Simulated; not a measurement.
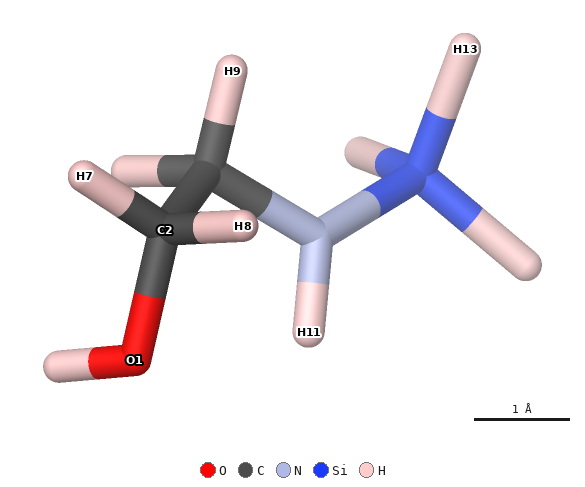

The structure (stick view, seen at a tilt; atoms are numbered from 1 in the order of the input).

# Single-point calculation, with input and output: C2H9NOSi (charge −1)

- system: C2H9NOSi, charge −1, multiplicity 6
- method: UKS wPBEh/x2c-TZVPPall

Some settings of this run were made unusual or wrong on purpose. The geometry comes from this level: PBE0-D4/def2-TZVP.

## The input
```yaml
crystal:
  periodic: [false, false, false]
  atoms:
    - {symbol: O, position_ang: [-1.590528, 1.116698, 1.463050]}
    - {symbol: C, position_ang: [-0.176648, 1.119018, 1.400536]}
    - {symbol: C, position_ang: [0.325843, 0.651654, 0.050666]}
    - {symbol: N, position_ang: [-0.154376, -0.677480, -0.239994]}
    - {symbol: Si, position_ang: [0.536136, -1.715869, -1.415053]}
    - {symbol: H, position_ang: [-1.918815, 1.811837, 0.886145]}
    - {symbol: H, position_ang: [0.230450, 2.112421, 1.629950]}
    - {symbol: H, position_ang: [0.155653, 0.424496, 2.175051]}
    - {symbol: H, position_ang: [1.422009, 0.650471, 0.063018]}
    - {symbol: H, position_ang: [0.023679, 1.389527, -0.713523]}
    - {symbol: H, position_ang: [-1.128055, -0.786815, 0.003087]}
    - {symbol: H, position_ang: [-0.148198, -3.029981, -1.310654]}
    - {symbol: H, position_ang: [1.991603, -1.854717, -1.135044]}
    - {symbol: H, position_ang: [0.418047, -1.240360, -2.828434]}
basis:
  gaussian: {orbitals: x2c-TZVPPall}
total_charge: -1
magnetization: {spin_polarized: true, initial_magnetization: 5}
hamiltonian: {xc: {name: wPBEh}}
accuracy: high
```

Machine: 4 threads of Arm Neoverse V1, 23 GiB of memory available, shared host.

Run as:
```bash
dft run in.yaml --threads 4 --pin off --events-out ev --progress --plain --max-ram 10444MiB
```

## Log
```
Functional definition: wPBEh
  name "wPBEh"
  cite "Heyd, Scuseria & Ernzerhof, J. Chem. Phys. 118, 8207 (2003) doi:10.1063/1.1564060"
  cite "Krukau, Vydrov, Izmaylov & Scuseria, J. Chem. Phys. 125, 224106 (2006) doi:10.1063/1.2404663"
  cite "Heyd & Scuseria, J. Chem. Phys. 120, 7274 (2004) doi:10.1063/1.1668634"
  cite "Ernzerhof & Perdew, J. Chem. Phys. 109, 3313 (1998) doi:10.1063/1.476928"
  cite "Perdew, Burke & Ernzerhof, Phys. Rev. Lett. 77, 3865 (1996) doi:10.1103/PhysRevLett.77.3865"
  parent pbe
  parameter a = 0.25
  parameter omega = 0.11/bohr
  exchange = wpbe_x - a*pbe_x_sr(omega) + a*exact_x_sr(omega)
  correlation = pbe_c
5282 factors; integrals over basis functions are off by at most 3.0e-8 eV
123 factors; integrals over basis functions are off by at most 1.3e-9 eV
mean field evaluation 1: about -13626.2034 eV, gradient 3.0e1 eV
mean field evaluation 2: about -13582.7522 eV, gradient 7.6e1 eV
mean field evaluation 4: about -13629.6318 eV, gradient 2.1e1 eV
mean field evaluation 8: about -13634.1247 eV, gradient 1.2e0 eV
mean field evaluation 16: about -13634.2722 eV, gradient 4.6e-2 eV
mean field evaluation 32: about -13634.2722 eV, gradient 6.0e-5 eV
mean field evaluation 64: about -13633.7928 eV, gradient 3.9e0 eV
mean field -13634.27223337 eV, -501.0502629349 hartree, gradient 7.6e-8 eV, S^2 8.760787; 10 other end points of the search recorded, 0 dependent functions left out
reference -13634.27223797 eV, -501.0502631038 hartree; 28, 23 occupied and 264, 269 virtual orbitals, 5282 factors
Total energy: -13634.27223797 eV, -501.0502631038 hartree
Relativity: scalar
```

## Outcome

```csv
quantity,value
outcome,converged
total energy,−13634.2722 eV
⟨S²⟩,8.761
SCF solution under orbital rotations,stable
wall time,71 s (CPU time 4.6 min)
peak memory,3.1 GiB
```

A setting was made wrong on purpose: spin. The run converged all the same; its numbers are those of the faulty input and shouldn't be used.
